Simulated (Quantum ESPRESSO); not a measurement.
# Bands by layer and vacuum level of bilayer P, part 2 of 5

How far below the vacuum do the levels of bilayer P lie, and where along the normal do they sit?

Quantum ESPRESSO 7.5; DFT, PBEsol, plane waves, ultrasoft GBRV pseudopotentials, scalar-relativistic.

So far: Set-up; Relaxation.

### Step 3. Self-consistent run

The self-consistent run comes first.

scf.in

```
&control
  calculation = 'scf'
  prefix = 'pes'
  outdir = './tmp'
  pseudo_dir = './pp'
  tprnfor = .true.
/
&system
  ibrav = 0
  nat = 8
  ntyp = 1
  ecutwfc = 40.0
  ecutrho = 200.0
  occupations = 'smearing'
  nbnd = 30
  smearing = 'fd'
  degauss = 0.00147
/
&electrons
  conv_thr = 4.8e-08
  mixing_beta = 0.3
  electron_maxstep = 120
  mixing_mode = 'local-TF'
/
ATOMIC_SPECIES
P 30.9738 p_pbesol_v1.5.uspp.F.UPF
CELL_PARAMETERS angstrom
 4.379300180 0.000000000 0.000000000
 0.000000000 3.316400230 0.000000000
 0.000000000 0.000000000 22.372767320
ATOMIC_POSITIONS crystal
P 0.418927060 0.500000000 0.656838860
P 0.081072940 0.000000000 0.656838860
P 0.920408010 0.000000000 0.561901970
P 0.579591990 0.500000000 0.561901970
P 0.420408010 0.000000000 0.438098030
P 0.079591990 0.500000000 0.438098030
P 0.918927060 0.500000000 0.343161140
P 0.581072940 0.000000000 0.343161140
K_POINTS automatic
6 8 1 0 0 0
```

Run with:

```sh
$ OMP_NUM_THREADS=1 mpirun -n 4 pw.x -nk 4 -in scf.in > scf.out
```

Log:

```text
[banner, memory and clock lines left out]
Program PWSCF v.7.5 starts

          URL

     Message from routine setup:
     using ibrav=0 with symmetry is DISCOURAGED, use correct ibrav instead

     G-vector sticks info

     bravais-lattice index     =            0
     lattice parameter (alat)  =       8.2757  a.u.
     unit-cell volume          =    2192.7441 (a.u.)^3
     number of atoms/cell      =            8
     number of atomic types    =            1
     number of electrons       =        40.00
     number of Kohn-Sham states=           30
     kinetic-energy cutoff     =      40.0000  Ry
     charge density cutoff     =     200.0000  Ry
     scf convergence threshold =      4.8E-08
     mixing beta               =       0.3000
     number of iterations used =            8  local-TF  mixing
     Exchange-correlation= SLA  PW   PSX  PSC
                           (   1   4  10   8   0   0   0)

     celldm(1)=   8.275678  celldm(2)=   0.000000  celldm(3)=   0.000000
     celldm(4)=   0.000000  celldm(5)=   0.000000  celldm(6)=   0.000000

     crystal axes: (cart. coord. in units of alat)
               a(1) = (   1.000000   0.000000   0.000000 )
               a(2) = (   0.000000   0.757290   0.000000 )
               a(3) = (   0.000000   0.000000   5.108754 )

     reciprocal axes: (cart. coord. in units 2 pi/alat)
               b(1) = (  1.000000  0.000000  0.000000 )
               b(2) = (  0.000000  1.320498  0.000000 )
               b(3) = (  0.000000  0.000000  0.195742 )

     PseudoPot. # 1 for P  read from file:
     ./pp/p_pbesol_v1.5.uspp.F.UPF
     Pseudo is Ultrasoft + core correction, Zval =  5.0
     Generated by new atomic code, or converted to UPF format
     Using radial grid of  903 points,  6 beta functions with:
                l(1) =   0
                l(2) =   0
                l(3) =   1
                l(4) =   1
                l(5) =   2
                l(6) =   2
     Q(r) pseudized with  8 coefficients,  rinner =    1.300   1.300   1.300
                                                       1.300   1.300

     atomic species   valence    mass     pseudopotential
     P                 5.00    30.97380     P ( 1.00)

      8 Sym. Ops., with inversion, found ( 6 have fractional translation)

   Cartesian axes

     site n.     atom                  positions (alat units)
         1        P      tau(   1) = (   0.4189271   0.3786450   3.3556282  )
         2        P      tau(   2) = (   0.0810729   0.0000000   3.3556282  )
         3        P      tau(   3) = (   0.9204080   0.0000000   2.8706189  )
         4        P      tau(   4) = (   0.5795920   0.3786450   2.8706189  )
         5        P      tau(   5) = (   0.4204080   0.0000000   2.2381351  )
         6        P      tau(   6) = (   0.0795920   0.3786450   2.2381351  )
         7        P      tau(   7) = (   0.9189271   0.3786450   1.7531258  )
         8        P      tau(   8) = (   0.5810729   0.0000000   1.7531258  )

     number of k points=    20  Fermi-Dirac smearing, width (Ry)=  0.0015
                       cart. coord. in units 2pi/alat
        k(    1) = (   0.0000000   0.0000000   0.0000000), wk =   0.0416667
        k(    2) = (   0.0000000   0.1650623   0.0000000), wk =   0.0833333
        k(    3) = (   0.0000000   0.3301245   0.0000000), wk =   0.0833333
        k(    4) = (   0.0000000   0.4951868   0.0000000), wk =   0.0833333
        k(    5) = (   0.0000000  -0.6602490   0.0000000), wk =   0.0416667
        k(    6) = (   0.1666667   0.0000000   0.0000000), wk =   0.0833333
        k(    7) = (   0.1666667   0.1650623   0.0000000), wk =   0.1666667
        k(    8) = (   0.1666667   0.3301245   0.0000000), wk =   0.1666667
        k(    9) = (   0.1666667   0.4951868   0.0000000), wk =   0.1666667
        k(   10) = (   0.1666667  -0.6602490   0.0000000), wk =   0.0833333
        k(   11) = (   0.3333333   0.0000000   0.0000000), wk =   0.0833333
        k(   12) = (   0.3333333   0.1650623   0.0000000), wk =   0.1666667
        k(   13) = (   0.3333333   0.3301245   0.0000000), wk =   0.1666667
        k(   14) = (   0.3333333   0.4951868   0.0000000), wk =   0.1666667
        k(   15) = (   0.3333333  -0.6602490   0.0000000), wk =   0.0833333
        k(   16) = (  -0.5000000   0.0000000   0.0000000), wk =   0.0416667
        k(   17) = (  -0.5000000   0.1650623   0.0000000), wk =   0.0833333
        k(   18) = (  -0.5000000   0.3301245   0.0000000), wk =   0.0833333
        k(   19) = (  -0.5000000   0.4951868   0.0000000), wk =   0.0833333
        k(   20) = (  -0.5000000  -0.6602490   0.0000000), wk =   0.0416667

     Dense  grid:   104675 G-vectors     FFT dimensions: (  40,  30, 192)

     Smooth grid:    75031 G-vectors     FFT dimensions: (  36,  30, 180)

     Initial potential from superposition of free atoms

     starting charge      39.9988, renormalised to      40.0000

     negative rho (up, down):  1.239E-04 0.000E+00
     Starting wfcs are   32 randomized atomic wfcs

     per-process dynamical memory:    94.6 Mb

     Self-consistent Calculation

     iteration #  1     ecut=    40.00 Ry     beta= 0.30
     Davidson diagonalization with overlap
     ethr =  1.00E-02,  avg # of iterations =  3.3

     Threshold (ethr) on eigenvalues was too large:
     Diagonalizing with lowered threshold

     Davidson diagonalization with overlap
     ethr =  2.69E-04,  avg # of iterations =  4.3

     negative rho (up, down):  5.088E-06 0.000E+00

     total energy              =    -123.82499391 Ry
     estimated scf accuracy    <       0.11159081 Ry

     iteration #  2     ecut=    40.00 Ry     beta= 0.30
     Davidson diagonalization with overlap
     ethr =  2.79E-04,  avg # of iterations =  1.0

     total energy              =    -123.80493878 Ry
     estimated scf accuracy    <       0.06948096 Ry

     iteration #  3     ecut=    40.00 Ry     beta= 0.30
     Davidson diagonalization with overlap
     ethr =  1.74E-04,  avg # of iterations =  1.1

     total energy              =    -123.80821744 Ry
     estimated scf accuracy    <       0.00317878 Ry

     iteration #  4     ecut=    40.00 Ry     beta= 0.30
     Davidson diagonalization with overlap
     ethr =  7.95E-06,  avg # of iterations =  9.0

     total energy              =    -123.80824861 Ry
     estimated scf accuracy    <       0.00223925 Ry

     iteration #  5     ecut=    40.00 Ry     beta= 0.30
     Davidson diagonalization with overlap
     ethr =  5.60E-06,  avg # of iterations =  2.3

     total energy              =    -123.80830747 Ry
     estimated scf accuracy    <       0.00074009 Ry

     iteration #  6     ecut=    40.00 Ry     beta= 0.30
     Davidson diagonalization with overlap
     ethr =  1.85E-06,  avg # of iterations =  6.2

     total energy              =    -123.80836328 Ry
     estimated scf accuracy    <       0.00050330 Ry

     iteration #  7     ecut=    40.00 Ry     beta= 0.30
     Davidson diagonalization with overlap
     ethr =  1.26E-06,  avg # of iterations =  2.8

     negative rho (up, down):  7.560E-05 0.000E+00

     total energy              =    -123.80836227 Ry
     estimated scf accuracy    <       0.00015087 Ry

     iteration #  8     ecut=    40.00 Ry     beta= 0.30
     Davidson diagonalization with overlap
     ethr =  3.77E-07,  avg # of iterations =  5.2

     negative rho (up, down):  3.291E-04 0.000E+00

     total energy              =    -123.80849785 Ry
     estimated scf accuracy    <       0.00008039 Ry

     iteration #  9     ecut=    40.00 Ry     beta= 0.30
     Davidson diagonalization with overlap
     ethr =  2.01E-07,  avg # of iterations =  3.5

     negative rho (up, down):  7.150E-04 0.000E+00

     total energy              =    -123.80853514 Ry
     estimated scf accuracy    <       0.00001244 Ry

     iteration # 10     ecut=    40.00 Ry     beta= 0.30
     Davidson diagonalization with overlap
     ethr =  3.11E-08,  avg # of iterations =  4.8

     negative rho (up, down):  2.971E-04 0.000E+00

     total energy              =    -123.80854744 Ry
     estimated scf accuracy    <       0.00000387 Ry

     iteration # 11     ecut=    40.00 Ry     beta= 0.30
     Davidson diagonalization with overlap
     ethr =  9.68E-09,  avg # of iterations =  3.1

     negative rho (up, down):  3.097E-04 0.000E+00

     total energy              =    -123.80854784 Ry
     estimated scf accuracy    <       0.00000011 Ry

     iteration # 12     ecut=    40.00 Ry     beta= 0.30
     Davidson diagonalization with overlap
     ethr =  2.68E-10,  avg # of iterations =  5.8

     negative rho (up, down):  3.194E-04 0.000E+00

     End of self-consistent calculation

          k = 0.0000 0.0000 0.0000 (  9433 PWs)   bands (ev):

   -14.7334 -14.4975 -12.1757 -11.6606  -8.4420  -8.3038  -5.7914  -5.0552
    -4.2944  -4.2778  -3.7512  -3.5311  -3.0865  -2.8979  -1.5720  -1.3662
    -1.0686  -1.0348  -0.0043   1.2485   1.4639   1.7290   2.0511   2.1455
     3.0826   3.3473   3.9067   4.1229   4.9566   5.1346

          k = 0.0000 0.1651 0.0000 (  9377 PWs)   bands (ev):

   -14.5473 -14.3131 -11.9827 -11.4691  -8.5620  -8.4678  -5.6314  -4.9085
    -4.4385  -4.1423  -4.1286  -3.7772  -3.6996  -3.6001  -2.0499  -1.9405
    -1.4777  -0.9220   0.0989   1.0368   1.6194   2.1190   2.9855   3.1721
     3.2449   3.4988   4.2970   4.4437   5.1316   5.3386

          k = 0.0000 0.3301 0.0000 (  9397 PWs)   bands (ev):

   -13.9941 -13.7657 -11.4062 -10.8974  -9.1866  -9.1526  -5.6981  -5.4349
    -5.1766  -4.6603  -4.6127  -4.5074  -3.6490  -3.1764  -2.6764  -2.0009
    -1.3417  -0.7690  -0.0793   0.2058   1.3620   1.7395   2.3228   2.8646
     3.5219   3.8259   3.8605   4.5639   4.7924   5.4133

          k = 0.0000 0.4952 0.0000 (  9364 PWs)   bands (ev):

   -13.0920 -12.8754 -10.4840 -10.4544 -10.3412  -9.9553  -7.5193  -7.0830
    -4.6365  -4.6261  -4.5599  -4.0583  -2.9361  -2.6065  -2.3649  -1.7862
    -1.5845  -1.1818  -0.9571  -0.6928   1.2907   1.5438   2.1695   2.4093
     2.4469   2.6868   3.4131   3.4770   3.6014   3.8750

          k = 0.0000-0.6602 0.0000 (  9356 PWs)   bands (ev):

   -11.8848 -11.8848 -11.6916 -11.6916  -9.1454  -9.1454  -8.6648  -8.6648
    -4.2907  -4.2907  -4.1434  -4.1434  -2.1982  -2.1982  -2.1820  -2.1820
    -1.6735  -1.6735  -1.3301  -1.3301   1.8016   1.8016   1.9046   1.9046
     2.2056   2.2056   2.5067   2.5067   4.2902   4.2904

          k = 0.1667 0.0000 0.0000 (  9397 PWs)   bands (ev):

   -14.5722 -14.3445 -12.2562 -11.8906  -8.6568  -8.5479  -6.0557  -5.8667
[...]
2.9069   2.9587   3.7335   3.8101   5.2098   5.3732

          k = 0.1667 0.1651 0.0000 (  9396 PWs)   bands (ev):

[...]
3.3805   3.5405   4.2545   4.3675   4.6591   5.1340

          k = 0.1667 0.3301 0.0000 (  9358 PWs)   bands (ev):

[...]
3.4627   3.4802   4.4247   4.6067   5.3665   5.5372

          k = 0.1667 0.4952 0.0000 (  9356 PWs)   bands (ev):

[...]
3.0912   3.1091   3.3049   3.5919   4.7744   4.8243

          k = 0.1667-0.6602 0.0000 (  9360 PWs)   bands (ev):

[...]
3.3412   3.3412   3.7444   3.7444   4.1187   4.1188

          k = 0.3333 0.0000 0.0000 (  9360 PWs)   bands (ev):

[...]
3.2470   3.4743   3.6389   4.0440   4.5099   4.7502

          k = 0.3333 0.1651 0.0000 (  9352 PWs)   bands (ev):

[...]
3.6821   3.7661   3.7848   4.2614   4.3556   4.4534

          k = 0.3333 0.3301 0.0000 (  9360 PWs)   bands (ev):

[...]
3.9830   4.2360   4.6374   5.1599   5.5554   5.7287

          k = 0.3333 0.4952 0.0000 (  9353 PWs)   bands (ev):

[...]
3.8173   4.1507   4.1957   4.5711   4.9804   5.4970

          k = 0.3333-0.6602 0.0000 (  9386 PWs)   bands (ev):

[...]
3.4931   3.4931   4.1035   4.1036   5.4424   5.4424

          k =-0.5000 0.0000 0.0000 (  9352 PWs)   bands (ev):

[...]
3.6713   3.6713   4.0507   4.0507   4.0908   4.0908

          k =-0.5000 0.1651 0.0000 (  9356 PWs)   bands (ev):

[...]
3.6514   3.6514   4.3364   4.3364   4.6952   4.6952

          k =-0.5000 0.3301 0.0000 (  9330 PWs)   bands (ev):

[...]
-5.1973  -5.1973  -4.8275  -4.8275  -2.9432  -2.9432  -1.8758  -1.8758
    -1.2489  -1.2489  -0.4125  -0.4125   3.1015   3.1015   3.6445   3.6445
     4.1958   4.1958   4.8885   4.8885   5.8892   5.8894

          k =-0.5000 0.4952 0.0000 (  9376 PWs)   bands (ev):

   -11.9175 -11.9175 -11.8147 -11.8147  -8.6816  -8.6816  -8.4782  -8.4782
    -5.6301  -5.6301  -4.9896  -4.9896  -3.5844  -3.5844  -2.8848  -2.8848
    -1.4765  -1.4765  -0.5182  -0.5182   2.9678   2.9678   3.9945   3.9945
     4.3582   4.3582   4.4549   4.4549   5.9946   5.9946

          k =-0.5000-0.6602 0.0000 (  9372 PWs)   bands (ev):

   -11.3210 -11.3210 -11.3210 -11.3210  -9.2471  -9.2471  -9.2471  -9.2471
    -4.8165  -4.8165  -4.8165  -4.8165  -4.1102  -4.1102  -4.1102  -4.1102
    -0.8693  -0.8693  -0.8693  -0.8693   3.1245   3.1245   3.1245   3.1245
     4.9828   4.9828   4.9828   4.9828   6.0995   6.0995

     the Fermi energy is     1.2598 ev

!    total energy              =    -123.80854810 Ry
     estimated scf accuracy    <       0.00000005 Ry
     smearing contrib. (-TS)   =      -0.00010161 Ry
     internal energy E=F+TS    =    -123.80844649 Ry

     The total energy is F=E-TS. E is the sum of the following terms:
     one-electron contribution =    -891.80004586 Ry
     hartree contribution      =     456.09189586 Ry
     xc contribution           =     -46.92187752 Ry
     ewald contribution        =     358.82158103 Ry

     convergence has been achieved in  12 iterations

     negative rho (up, down):  3.194E-04 0.000E+00

     Forces acting on atoms (cartesian axes, Ry/au):

     atom    1 type  1   force =     0.00095479   -0.00000000    0.00342200
     atom    2 type  1   force =    -0.00095479    0.00000000    0.00342200
     atom    3 type  1   force =    -0.00083620   -0.00000000    0.00207916
     atom    4 type  1   force =     0.00083620    0.00000000    0.00207916
     atom    5 type  1   force =    -0.00083620    0.00000000   -0.00207916
     atom    6 type  1   force =     0.00083620   -0.00000000   -0.00207916
     atom    7 type  1   force =     0.00095479    0.00000000   -0.00342200
     atom    8 type  1   force =    -0.00095479    0.00000000   -0.00342200

     Total force =     0.008401     Total SCF correction =     0.000188

     XML data file, charge density, pseudopotentials, collected wavefunctions

                                        0.00s GPU  (     379 calls)
```

It took 31 s on 4 MPI ranks of Intel Xeon 6975P-C (Granite Rapids), shared host; 2.1 min of CPU time.

Numbers from this step:

* free energy: -1684.5011 eV
* Fermi energy: 1.260 eV

### Step 4. Planar potential and vacuum level

pp.x writes the bare plus Hartree potential and average.x takes its planar mean, whose flat part in the vacuum is the vacuum level.

pp.in

```
&inputpp
  prefix = 'pes'
  outdir = './tmp'
  filplot = 'v.dat'
  plot_num = 11
/
```

average.in

```
1
v.dat
1.0
400
3
3.779
```

Run with:

```sh
$ OMP_NUM_THREADS=1 pp.x -in pp.in > pp.out
$ OMP_NUM_THREADS=1 average.x < average.in > average.out
```

Log:

```text
[banner, memory and clock lines left out]
Program POST-PROC v.7.5 starts

          URL

     ./tmp/pes.save/

     IMPORTANT: XC functional enforced from input :
     Exchange-correlation= PBESOL
                           (   1   4  10   8   0   0   0)
     Any further DFT definition will be discarded
     Please, verify this is what you really want

     G-vector sticks info

     negative rho (up, down):  3.194E-04 0.000E+00

     Calling punch_plot, plot_num =  11
     Writing data to file  v.dat
     Message from routine chdens:
     namelist plot not found or invalid, exiting
```

Elapsed: 2.9 s, on 1 MPI rank.

Numbers from this step:

| Quantity | Value |
| --- | --- |
| work function, upper face | 4.383 eV |
| work function, lower face | 4.383 eV |

The planar mean, electrostatic potential oscillates, so the rows of the table below give means over windows of 2 Å about each position, cut where the curve ends. Its maxima inside the range that stand out by 2 % of the span (Å: eV): 8.7: -0.937, 11.2: 2.44, 13.6: -0.937. Its minima: 7.7: -18.3, 9.8: -18.4, 12.6: -18.4, 14.7: -18.3.

From the Fermi level. Planar mean, electrostatic potential against z; means over each step:

```csv
z (Å),"planar mean, electrostatic potential (eV)"
0,4.38
2,4.38
4,4.38
6,3.05
8,-8.98
10,-8.64
12,-7.05
14,-8.58
16,0.678
18,4.37
20,4.38
22,4.38
```

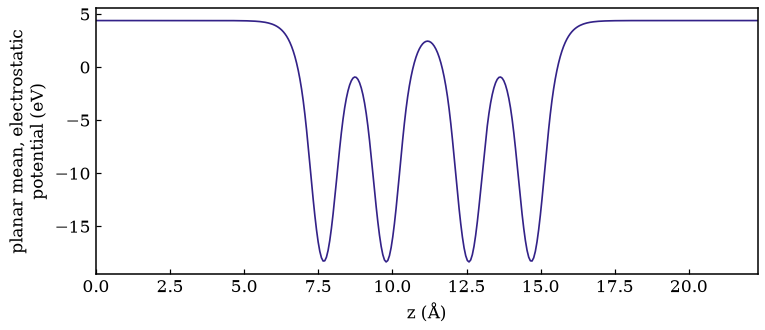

Planar mean, electrostatic potential against z.

(Part 2 of 5 ends here.)

[Logs are printed without paths, hosts, clocks, repeated set-up lines and the standing remarks that a program may print on its own settings, such as how far it seeks lower states.]

[Hosts, paths, dates, database ids (printed as entryN), source tags and the programs' standing remarks are cut or masked in the printed files.]

[Maps of the electrostatic potential energy from the unnamed code leave out the sawtooth potential of an applied field or a dipole correction, so their vacuum need not be flat; work functions include it.]
